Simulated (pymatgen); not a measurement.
# Cu₂H₃ClO₃ seen with X-rays and with neutrons

Cu₂H₃ClO₃ in the trigonal space group R3̄m; a = 6.827 Å and c = 14.041 Å. Both patterns were computed from this one structure by kinematic theory, for Cu Kα₁ radiation (1.5406 Å) and neutrons of 1.622 Å (nuclear scattering alone). The axis Q = 4π sin θ/λ doesn’t depend on the wavelength, so lines of the same planes stand at the same place.

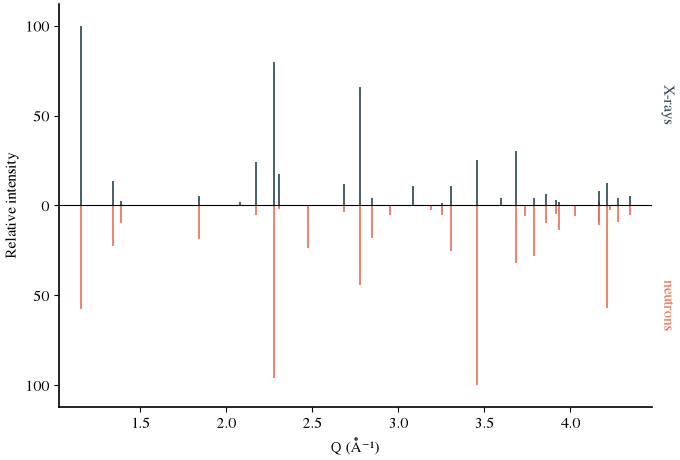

In the range that both cover, (101) (d = 5.449 Å) is the strongest line with X-rays and (033) (d = 1.816 Å) with neutrons. (033) goes from 25 % with X-rays to 100 % with neutrons. (101) goes from 100 % with X-rays to 58 % with neutrons. X-rays scatter from electrons, so Cu with 29 of them outweighs H with 1, and the atoms' scattering falls off towards high Q. Neutrons scatter from nuclei, without such a fall-off, and with scattering lengths that have nothing to do with the number of electrons: 7.7 fm for Cu, 9.6 fm for Cl, 5.8 fm for O and −3.7 fm for H. The negative sign of H means a phase opposite to that of the other nuclei. Both patterns are scaled to their strongest line in the range shown; lines under about 1 % are missing.

What the underlying runs cost (pymatgen, Cu2H3ClO3), all on 1 thread of Arm Neoverse V1, shared host:

| run | wall time |
| --- | --- |
| X-ray powder pattern | 1.6 s |
| neutron powder pattern | 1.6 s |
